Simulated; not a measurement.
# Bi4Se3 (001): surface energy and levels, part 2 of 2

This session takes Bi4Se3 and sets out to cut the (001) surface, relax it and get its surface energy and levels.

DFT PBE+D3(BJ), scalar-relativistic, plane waves, PAW. The steps go on from the part before.

## Step 5: All atoms of the slab relaxed

input.yaml

```yaml
crystal:
  lattice:
    - [4.2734241799, 0.0, 0.0]
    - [-2.13671209, 3.700893901, 0.0]
    - [0.0, 0.0, 43.1388305806]
  atoms:
    - { symbol: Bi, position: [0.0, 0.0, 0.1738572859] }
    - { symbol: Bi, position: [0.6666666667, 0.3333333333, 0.2145305329] }
    - { symbol: Se, position: [0.3333333333, 0.6666666667, 0.2693489564] }
    - { symbol: Bi, position: [0.0, 0.0, 0.3046774503] }
    - { symbol: Se, position: [0.6666666667, 0.3333333333, 0.3470969547] }
    - { symbol: Bi, position: [0.3333333333, 0.6666666667, 0.3895164591] }
    - { symbol: Se, position: [0.0, 0.0, 0.424844953] }
    - { symbol: Bi, position: [0.6666666667, 0.3333333333, 0.4796633765] }
    - { symbol: Bi, position: [0.3333333333, 0.6666666667, 0.5203366235] }
    - { symbol: Se, position: [0.0, 0.0, 0.575155047] }
    - { symbol: Bi, position: [0.6666666667, 0.3333333333, 0.6104835409] }
    - { symbol: Se, position: [0.3333333333, 0.6666666667, 0.6529030453] }
    - { symbol: Bi, position: [0.0, 0.0, 0.6953225497] }
    - { symbol: Se, position: [0.6666666667, 0.3333333333, 0.7306510436] }
    - { symbol: Bi, position: [0.3333333333, 0.6666666667, 0.7854694671] }
    - { symbol: Bi, position: [0.0, 0.0, 0.8261427141] }
basis:
  ecutwfc: 420
kpoints:
  mp_grid: { grid: [9, 9, 1] }
hamiltonian:
  xc: pbe
  dispersion: d3bj
scf:
  occupations: { method: gaussian, width: 0.1 }
output:
  forces: true
  eigenvalues: true
  write_density: true
  write_potential: true
  elf: true
  volumetric_format: npy
relax:
  adjacent_minimum: "off"
  f_tol: 0.02
  max_steps: 60
efield:
  axis: 3
  dipole_correction: true
  ramp_width: 0.04
```

Launch:

```console
dft run input.yaml --threads 8 --pin off --max-ram 15360MiB --backend cpu --events-out ev --progress --plain --runs-dir out
```

The program printed:

```text
Warning: RAYON_NUM_THREADS=8 ignored (pool sized by the plan → 8); use --threads N
Engine: dft, aarch64-unknown-linux-gnu
Pseudopotentials: kind: paw
Pseudopotential: Bi, paw, valence charge 15, recommended cutoff 420 eV (normal), Bi.paw
Pseudopotential: Se, paw, valence charge 16, recommended cutoff 420 eV (normal), Se.paw
Functional definition: PBE
  parameter kappa = 0.804
  parameter beta = 0.06672455060314922
  exchange = pbe_x(kappa = kappa, mu = beta*pi^2/3)
  correlation = pbe_c(beta = beta)
Crystal: 16 atoms, lattice volume = 682.262 Å³
Basis set: ecut = 420 eV, 13339 PW (Γ), exchange–correlation on 60×60×600 points (8 copies of the dense FFT grid, shifted against one another)
Bands: 148, of which v1, the nominal top of the filled ones, is band 123 counted from 1 (122 counted from 0)
Symmetry: 6 space group operations
k-points: 12 of 81 (time reversal used)
Non-local potential: Bi, projectors of the file, l = 0: 2, l = 1: 2, l = 2: 2, l = 3: 2
Non-local potential: Se, projectors of the file, l = 0: 2, l = 1: 2, l = 2: 3, l = 3: 1
PAW form: soft (Blöchl's): semilocal exchange-correlation on the pseudo side does not see the compensation charge
PAW one-centre angular grid: Bi, 590 points (default); XC on 64 Gauss nodes
PAW one-centre angular grid: Se, 590 points (default); XC on 64 Gauss nodes
Initial density: superposition of atomic densities (neutral atoms: chi_scale 0, normalization atom), corrected by the library's trained network
Initial wavefunctions: pseudopotential atomic-orbital guess
Functional: x = pbe(κ = 0.804, μ = 0.2195149727645171), c = pbe(β = 0.06672455060314922)
SCF iter   1: F=—  HF=-156789.730646 eV  |F-HF|=—  |Δ(HF+E_count)|=         —  Δρ=1.63e-3  dr2=2.85e-1  ethr=1.77e-3  p=0.000 e·Å  D=3.62e-15 V/Å  ΔV_dip=-0.00 eV  dr2_dipole=3.10e-7  V_vac-E_F(+/−)=4.17/4.17 eV  ⟨swp⟩=7.2  Hψ=7491  notcnv=0  defer=12
efield: sawtooth ramp at fractional position 0.9800 (placed from the atoms, in the widest stretch of the axis that holds none; the zero of the levels goes with the place), width 0.0400; the density the first Hamiltonian is built on has a dipole p = 0.000 e·Å; the dipole correction subtracts the counter field D = 3.62e-15 V/Å, which shifts the + side's vacuum level by -0.00 eV against the − side's; the planar-averaged density in the ramp window peaks in size at 5.5e-5 e/Å³
preconditioner: auto → LDOS  [metal: Δε(μ)=0.045 eV  Ē_g=8.794 eV  σ=0.100 eV  W_gap=0.24  n_scr=156 (ndim 8)  ℏωp=13.2 eV  f_vac=0.280  D(μ)=1.54/eV (n_scr^D=8)  β→1.0]
SCF iter   2: F=—  HF=-156789.757439 eV  |F-HF|=—  |Δ(HF+E_count)|=   2.68e-2  Δρ=2.28e-3  dr2=6.05e-1  ethr=1.16e-4  p=0.000 e·Å  D=2.68e-5 V/Å  ΔV_dip=-0.00 eV  dr2_dipole=7.32e-6  V_vac-E_F(+/−)=4.28/4.28 eV  ⟨swp⟩=2.0  Hψ=2446  notcnv=0  defer=223
SCF iter   3: F=—  HF=-156789.714526 eV  |F-HF|=—  |Δ(HF+E_count)|=   4.29e-2  Δρ=5.29e-4  dr2=2.05e-2  ethr=1.16e-4  p=-0.000 e·Å  D=-4.75e-6 V/Å  ΔV_dip=0.00 eV  dr2_dipole=5.56e-10  V_vac-E_F(+/−)=4.19/4.19 eV  ⟨swp⟩=2.0  Hψ=1953  notcnv=0  defer=223
SCF iter   4: F=—  HF=-156789.713078 eV  |F-HF|=—  |Δ(HF+E_count)|=   1.45e-3  Δρ=2.03e-4  dr2=1.07e-3  ethr=8.32e-6  p=0.000 e·Å  D=1.08e-7 V/Å  ΔV_dip=-0.00 eV  dr2_dipole=2.66e-9  V_vac-E_F(+/−)=4.22/4.22 eV  ⟨swp⟩=1.6  Hψ=1939  notcnv=0  defer=150
SCF iter   5: F=—  HF=-156789.712046 eV  |F-HF|=—  |Δ(HF+E_count)|=   1.03e-3  Δρ=5.79e-5  dr2=1.65e-4  ethr=4.34e-7  p=0.000 e·Å  D=2.59e-7 V/Å  ΔV_dip=-0.00 eV  dr2_dipole=9.21e-9  V_vac-E_F(+/−)=4.22/4.22 eV  ⟨swp⟩=2.3  Hψ=2840  notcnv=0  defer=38
SCF iter   6: F=—  HF=-156789.712033 eV  |F-HF|=—  |Δ(HF+E_count)|=   1.31e-5  Δρ=2.02e-5  dr2=2.84e-5  ethr=6.69e-8  p=-0.000 e·Å  D=-5.39e-8 V/Å  ΔV_dip=0.00 eV  dr2_dipole=5.88e-12  V_vac-E_F(+/−)=4.22/4.22 eV  ⟨swp⟩=2.0  Hψ=1843  notcnv=0  defer=38
SCF iter   7: F=-156789.712031 eV  HF=-156789.712032 eV  |F-HF|=9.58e-7  |Δ(HF+E_count)|=   1.03e-6  Δρ=9.32e-6  dr2=1.76e-6  ethr=4.07e-9  p=-0.000 e·Å  D=-2.01e-7 V/Å  ΔV_dip=0.00 eV  dr2_dipole=6.50e-10  V_vac-E_F(+/−)=4.22/4.22 eV  ⟨swp⟩=21.0  Hψ=20969  notcnv=0
SCF 1 converged in 7 iterations: F = -156789.712031 eV  dr2 = 1.76e-6
relax step   1: F+E_penalty+E_count = -156789.71203091 eV  Δ(F+E_penalty+E_count) = +0.000e0 eV  max|allowed force component| = 6.531e-2 eV/Å  Δτ_max = 0.0000 Å  (7 SCF iters, dr2 threshold 1.00e-5 eV, accepted)
[... 13 lines left out ...]
relax step   2: F+E_penalty+E_count = -156789.71199853 eV  Δ(F+E_penalty+E_count) = +3.238e-5 eV  max|allowed force component| = 6.600e-2 eV/Å  Δτ_max = 0.0123 Å  (7 SCF iters, rejected (line search))
[... 10 lines left out ...]
relax step   3: F+E_penalty+E_count = -156789.71203225 eV  Δ(F+E_penalty+E_count) = -1.341e-6 eV  max|allowed force component| = 6.530e-2 eV/Å  Δτ_max = 0.0000 Å  (7 SCF iters, accepted)
[... 9 lines left out ...]
relax step   4: F+E_penalty+E_count = -156789.71199949 eV  Δ(F+E_penalty+E_count) = +3.276e-5 eV  max|allowed force component| = 6.596e-2 eV/Å  Δτ_max = 0.0124 Å  (7 SCF iters, rejected (line search))
[... 9 lines left out ...]
relax step   5: F+E_penalty+E_count = -156789.71278294 eV  Δ(F+E_penalty+E_count) = -7.507e-4 eV  max|allowed force component| = 2.485e-3 eV/Å  Δτ_max = 0.0059 Å  (6 SCF iters, accepted)
WARN: The output density's exchange-correlation potential varies sharply where the density is thin. Do not read a vacuum level from v_tot or v_xc, or from such a field of the output density. On a cell that repeats whose density bears no net charge and no dipole along the vacuum's axis use v_es (v_loc + v_h of the components); under efield.dipole_correction with no amplitude use v_es + v_field, which holds any external_charges[].barrier, or the levels of the report's work_function block, which leave it out; under a non-zero efield.amplitude the vacuum is tilted and has no level; on a cell that repeats and bears such a dipole with no correction it is tilted too, and efield.dipole_correction with no amplitude gives each side of its ramp a level where efield: is served; in a cell that repeats whose density bears a net charge (total_charge, or a fill off its count) it is curved and has none; of a slab under crystal.periodic whose density bears no net charge use v_es, which has a level on each side, short of where the two are joined; of another it falls or rises all the way out and has none; of a slab beside external_charges read slab_vacuum_level instead, which it has where they leave it neutral. The grid or the basis barely resolves most such structure, and the values can differ between equally converged runs; as a rule a tighter scf.convergence.dr2_threshold does not remove it. Where the density itself ripples (under the LDA too) a higher basis.ecutwfc lessens it. The files hold the spikes' plane waves up to the density's cutoff. Files: v_tot_of_output_density and the like, and their columns of v_z.tsv (output.write_potential); v_xc_of_output_density and the like, and their columns of v_comp_z.tsv (output.write_potential_components). Measured: with its Gaussian average of σ = 0.25 Å subtracted twice, the exchange-correlation potential is over 0.1 eV at 466 of the grid points where the equally averaged density (valence and model cores) is under 1e-3 e/Å³, and 0.644 eV at the most among them, at an averaged density of 4.1e-8 e/Å³. The input density's (outcome.potential() and, of a run that writes arrays, v_tot and v_xc) is over 0.1 eV, so measured, at 6 points of its own thin density, 0.102 eV at the most. See output.write_potential in the manual, Limitations
SCF converged after 6 iterations
Free energy (F): -156789.712783 eV
Harris-Foulkes:  -156789.712783 eV  (|F-HF|=5.21e-8)
Internal energy: -156789.703492 eV  (E = F + TS)
E sigma→0 (E₀):  -156789.708138 eV
Entropy (-TS):   -0.009291 eV (-0.581 meV/atom)
Fermi energy:    5.837416 eV
Dipole field:    D = -0.000001 V/Å  (p = -0.000002 e·Å, saw-weighted, corrected)
Work function:   Φ+ = 4.2129 eV   Φ− = 4.2129 eV
Levels:          The Fermi level and band energies are counted from a zero that moves with the ramp; work functions are not
--- Per-component energies (eV) ---
  E_band       = -4261.194959
  E_kinetic    = 3729.906979
  E_local      = -266839.761795  (includes V_loc(G=0)·N_el)
  E_nonlocal   = 2029.812423
  E_hartree    = 130199.151398
  E_xc         = -2140.267046
  E_vxc        = -2033.410821  (∫ρ·V_xc dr)
  E_paw        = -118097.628155  (= ΣΔE_a)
  E_vpaw       = -1546.121722  (= ΣTr[D̂ρ^β])
  E_aug_tail   = -0.007839  (compensation charges beyond the density's cutoff)
  E_efield     = 0.000000  (sawtooth field / dipole correction)
  E_vefield    = 0.000000  (∫n·V_field dr)
  E_ewald      = 94335.432116
  E_disp       = -6.341573  (pairwise vdW)
  E_smearing   = -0.009291  (= −TS)
  E_closure    = -0.000000  (closes the sum)
  Σ components = -156789.712783   (vs F -156789.712783, Δ=0.00e0)
--- Forces (eV/Å), atoms counted from 1 ---
  atom   1  Bi     0.00000000    -0.00000000     0.00010067
  atom   2  Bi     0.00000000    -0.00000000     0.00248485
  atom   3  Se     0.00000000    -0.00000000     0.00179707
  atom   4  Bi    -0.00000000     0.00000000    -0.00106684
  atom   5  Se    -0.00000000     0.00000000    -0.00067392
  atom   6  Bi     0.00000000    -0.00000000     0.00073506
  atom   7  Se    -0.00000000     0.00000000    -0.00019381
  atom   8  Bi     0.00000000    -0.00000000    -0.00050083
  atom   9  Bi    -0.00000000     0.00000000     0.00050048
  atom  10  Se     0.00000000    -0.00000000     0.00018971
  atom  11  Bi    -0.00000000     0.00000000    -0.00072282
  atom  12  Se     0.00000000    -0.00000000     0.00066519
  atom  13  Bi     0.00000000    -0.00000000     0.00106896
  atom  14  Se    -0.00000000     0.00000000    -0.00179757
  atom  15  Bi    -0.00000000     0.00000000    -0.00248539
  atom  16  Bi    -0.00000000     0.00000000    -0.00010021
  max |Σ_I F_I| component: 5.91e-7 eV/Å
--- Band table (eV; the first three rows and the last of 12) ---
  k-point 0: bands = ["-42.2307", "-42.2307", "-42.2307", "-42.2307", "-42.2231", "-42.2231", "-42.2231", "-42.2231", "-42.2196", "-42.2196", "-42.2119", "-42.2119", "-42.2119", "-42.2119", "-42.2033", "-42.2033", "-42.2033", "-42.2033", "-42.1994", "-42.1994", "-42.1382", "-42.1382", "-42.1366", "-42.1366", "-42.1366", "-42.1366", "-42.1255", "-42.1255", "-42.1255", "-42.1255", "-17.8586", "-17.8586", "-17.8586", "-17.8586", "-17.8538", "-17.8538", "-17.8538", "-17.8538", "-17.8471", "-17.8471", "-17.8412", "-17.8412", "-17.8409", "-17.8409", "-17.8409", "-17.8409", "-17.8342", "-17.8342", "-17.8342", "-17.8342", "-16.8294", "-16.8294", "-16.8072", "-16.8072", "-16.8072", "-16.8072", "-16.6970", "-16.6842", "-16.6842", "-16.6807", "-16.6807", "-16.6807", "-16.6807", "-16.6777", "-16.6777", "-16.5159", "-16.5056", "-16.5056", "-16.4685", "-16.4685", "-16.4685", "-16.4685", "-16.4554", "-16.4554", "-16.3997", "-16.3997", "-16.3663", "-16.3663", "-16.3663", "-16.3663", "-9.0465", "-9.0407", "-8.5226", "-8.5016", "-7.5740", "-7.5250", "-6.6089", "-6.5511", "-6.5131", "-4.6346", "-4.5223", "-3.5990", "-3.4595", "-2.5633", "-2.5363", "-2.4371", "3.0110", "3.0110", "3.0114", "3.0114", "3.0149", "3.1637", "3.2194", "3.2194", "3.2212", "3.2212", "3.3039", "3.5223", "3.5734", "3.5816", "3.5816", "3.5844", "3.5844", "3.9010", "4.9185", "4.9758", "5.5967", "5.6164", "5.7595", "5.7595", "5.8797", "5.8797", "5.9055", "5.9055", "6.2802", "6.3875", "6.3875", "6.5192", "6.5192", "6.6463", "7.0611", "7.4242", "7.4242", "7.5228", "7.5859", "7.5859", "7.6801", "7.9229", "8.5060", "8.5060", "8.5704", "8.5704", "8.6544", "8.6544", "9.5923", "9.7738", "10.7623", "11.2183"]
[... 3 lines left out ...]
--- Relaxed structure (5 steps of the walk, 3 accepted, 0 SCFs on fresh bases) ---
  F+E_penalty+E_count = -156789.71278294 eV   max|allowed force component| = 2.485e-3 eV/Å
  atoms:
    - { symbol: Bi, position: [-1.0243876287033865e-19, -4.5894458370856024e-20, 0.1737508937609749] }
    - { symbol: Bi, position: [0.6666666666666666, 0.3333333333333333, 0.21466769421934428] }
    - { symbol: Se, position: [0.33333333333333326, 0.6666666666666666, 0.26942942615882226] }
    - { symbol: Bi, position: [9.903668734662621e-20, 4.4370265681266837e-20, 0.3047803090686294] }
    - { symbol: Se, position: [0.6666666666666666, 0.3333333333333333, 0.3470895146850071] }
    - { symbol: Bi, position: [0.33333333333333326, 0.6666666666666666, 0.3895378500754341] }
    - { symbol: Se, position: [8.223975632374248e-21, 3.684493025171194e-21, 0.42485349436007025] }
    - { symbol: Bi, position: [0.6666666666666666, 0.3333333333333333, 0.47965796917791986] }
    - { symbol: Bi, position: [0.33333333333333326, 0.6666666666666666, 0.5203420220947027] }
    - { symbol: Se, position: [-8.229970164541015e-21, -3.687178686333687e-21, 0.5751464994140532] }
    - { symbol: Bi, position: [0.6666666666666666, 0.3333333333333333, 0.6104621239012076] }
    - { symbol: Se, position: [0.33333333333333326, 0.6666666666666666, 0.6529105069316112] }
    - { symbol: Bi, position: [-9.903950556879125e-20, -4.437152829686473e-20, 0.6952196880043858] }
    - { symbol: Se, position: [0.6666666666666666, 0.3333333333333333, 0.7305705799537321] }
    - { symbol: Bi, position: [0.33333333333333326, 0.6666666666666666, 0.7853323135610714] }
    - { symbol: Bi, position: [1.0244684496994406e-19, 4.589807930079982e-20, 0.8262491146330337] }
```

Wall time 1.9 min (8 threads of Arm Neoverse V2, shared host); peak memory 3.9 GiB.

Step by step:

```
step  E - E(step 1) (eV/cell)  largest force component (eV/Å)
   1                   0.0000                          0.0653
   2                   0.0000                          0.0660
   3                   0.0000                          0.0653
   4                   0.0000                          0.0660
   5                  -0.0008                          0.0025
```

Step 1 is the start. Steps 2, 4 were tried and not accepted.

From the log: work function 4.21 eV.

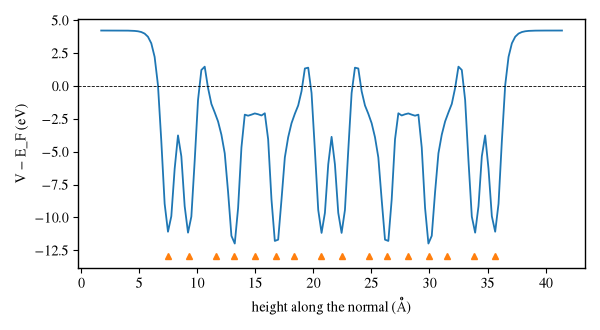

Plane-averaged electrostatic potential energy of an electron across the slab, counted from the Fermi level; triangles mark the atomic planes. The flat parts are the vacuum levels.

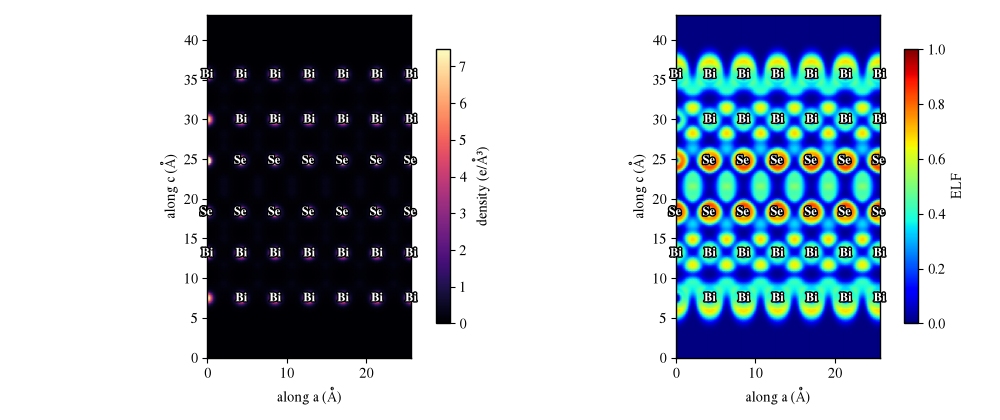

Density (left) and ELF (right) in a lattice plane of the grid's cell (edges 4.27 and 43.14 Å, at 0.000 of the third edge), which holds Bi and Se. Only atoms in the plane are labelled; the density scale stops at 7.47 e/Å³. Both are smooth fields of the valence electrons: close to the nuclei they are not physical.

The highest ELF values outside the cores: 0.84 beside Se, off the lines to its neighbours, 0.8 Å from Se; 0.80 in the shell around Se, 0.8 Å from Se; 0.68 outside the outer layer, 1.7 Å from Bi.

## Step 6: Surface energy and levels of (001)

|  | as cut | relaxed |
| --- | --- | --- |
| work function | 4.22 eV | 4.21 eV |
| dipole along +c (e·Å/cell) | 0.000 | 0.000 |

How the layers moved (bottom to top):

| plane | atoms | spacing to the next, as cut (Å) | relaxed (Å) | change (%) | rumpling (Å) |
| --- | --- | --- | --- | --- | --- |
| 1 | Bi | 1.755 | 1.765 | +0.6 | 0.000 |
| 2 | Bi | 2.365 | 2.362 | -0.1 | 0.000 |
| 3 | Se | 1.524 | 1.525 | +0.1 | 0.000 |
| 4 | Bi | 1.830 | 1.825 | -0.3 | 0.000 |
| 5 | Se | 1.830 | 1.831 | +0.1 | 0.000 |
| 6 | Bi | 1.524 | 1.523 | 0.0 | 0.000 |
| 7 | Se | 2.365 | 2.364 | 0.0 | 0.000 |
| 8 | Bi | 1.755 | 1.755 | 0.0 | 0.000 |
| 9 | Bi | 2.365 | 2.364 | 0.0 | 0.000 |
| 10 | Se | 1.524 | 1.523 | 0.0 | 0.000 |
| 11 | Bi | 1.830 | 1.831 | +0.1 | 0.000 |
| 12 | Se | 1.830 | 1.825 | -0.3 | 0.000 |
| 13 | Bi | 1.524 | 1.525 | +0.1 | 0.000 |
| 14 | Se | 2.365 | 2.362 | -0.1 | 0.000 |
| 15 | Bi | 1.755 | 1.765 | +0.6 | 0.000 |
| 16 | Bi |  |  |  | 0.000 |

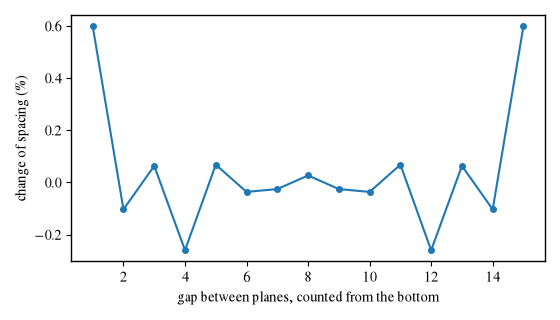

Change of each interlayer spacing on relaxation.

## Step 7: Summary of results

This closing draws on all 2 parts.

| quantity | value |
| --- | --- |
| slab (001), cut with Bi on top | not stoichiometric |
| work function, (001), cut with Bi on top | 4.21 eV |

In words: The outermost spacing at the top of (001) expands by 0.6 %, and relaxation gains 0.000 J/m² a face. This cut is not stoichiometric (Bi5Se3); a surface energy would need chemical potentials. The runs treat Bi without spin-orbit coupling.
